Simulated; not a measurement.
# Density of states and valence spectrum of ZrSi₂

ZrSi₂ in the orthorhombic space group Cmcm, a = 3.706 Å, b = 14.735 Å and c = 3.672 Å. Computed with PBE (a plane-wave cutoff of 420 eV and 10 × 10 × 10 k-points); the density of states was taken on 16 × 16 × 16 k-points. Each shell's density of states is weighted with its atomic cross section and its angular factor (linearly polarised light, analyser at 30°) and broadened (Gaussian of 0.45 eV, Lorentzian of 0.2 eV).

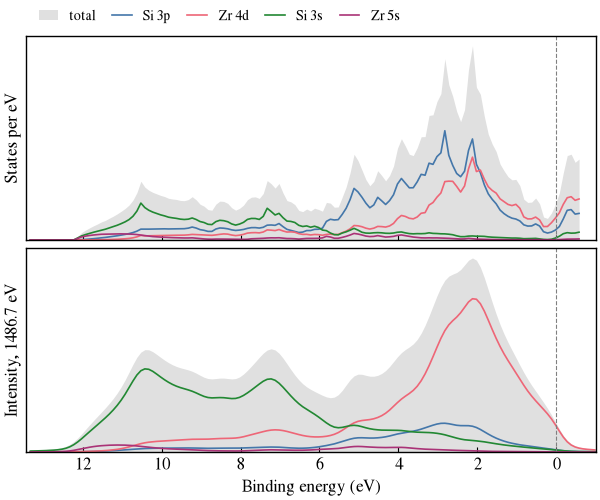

Of the filled states in the plot 44 % are Si 3p, but they give 10 % of the intensity that these states yield at 1486.7 eV, since their cross section per electron is small. In the plot the spectrum peaks at 2.1 eV (Zr 4d, 79 %), 7.2 eV (Si 3s, 71 %) and 10.4 eV (Si 3s, 81 %). Another strong line lies outside the plot: Zr 4p at 26.9 eV.

Kohn–Sham levels stand in for ionisation energies here, which is an approximation.

The run (SCF, bands and DOS, PBE, ZrSi2, 6 atoms, k-mesh 10×10×10, cutoff 420 eV, dense mesh 16×16×16) took 30 s on 4 threads of Arm Neoverse V2, shared host.
